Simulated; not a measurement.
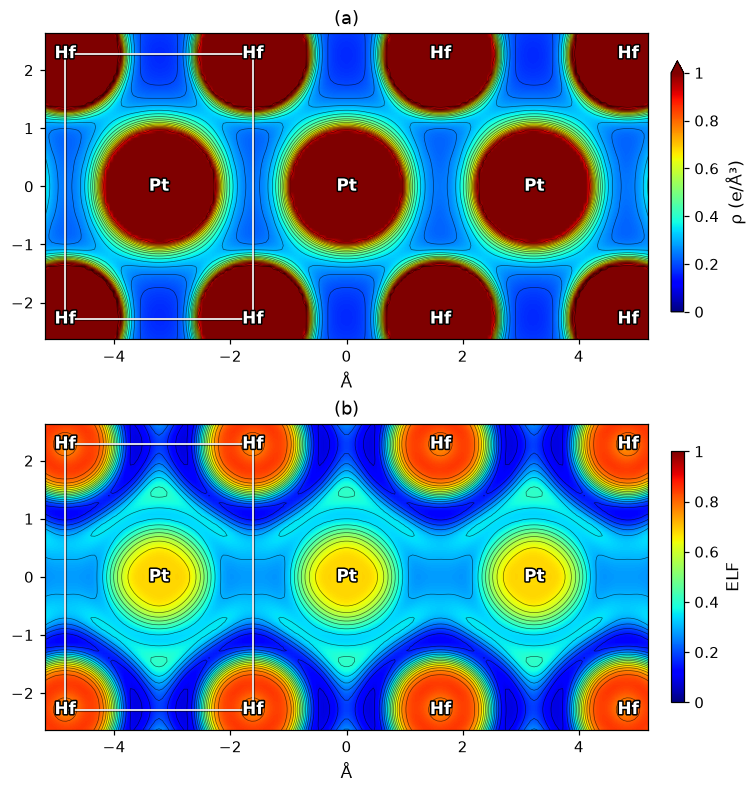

The picture shows: HfPt. (a) valence pseudo-density; (b) ELF on the (101̄) plane of the conventional cell.

Space group Pm-3m; computed pressure about 18 GPa in this cell.

Theory: DFT r2SCAN, scalar-relativistic, plane waves, PAW.

```yaml
crystal:
  lattice:
    - [3.23000, 0.00000, 0.00000]
    - [0.00000, 3.23000, 0.00000]
    - [0.00000, 0.00000, 3.23000]
  atoms:
    - { symbol: Hf, position: [0.00000, 0.00000, 0.00000] }
    - { symbol: Pt, position: [0.50000, 0.50000, 0.50000] }
```

Question: Describe what can be read from this map.

Answer: Atoms in the plane: Hf and Pt. Hf–Pt (2.80 Å): ρ at the midpoint is about 0.34 e/Å³; the ELF is about 0.30 at the midpoint (no localised pair shows between them). Between the atoms the lowest density in this plane is 0.17 e/Å³. The features right at Hf and Pt lie inside the PAW spheres, where the map follows smoothed inner orbitals and isn't to be read closely.

Question: Metal or insulator at this level of theory?

Answer: It is metallic or semimetallic at this level of theory: no gap opens.

The r2SCAN single point behind this (2 atoms in its input) needed 15 s on one thread (processor not recorded). Launch command: `dft run input.yaml --threads 1 --pin off --max-ram 1228MiB --backend cpu --events-out ev --progress --plain --runs-dir out`. The program was a development build.
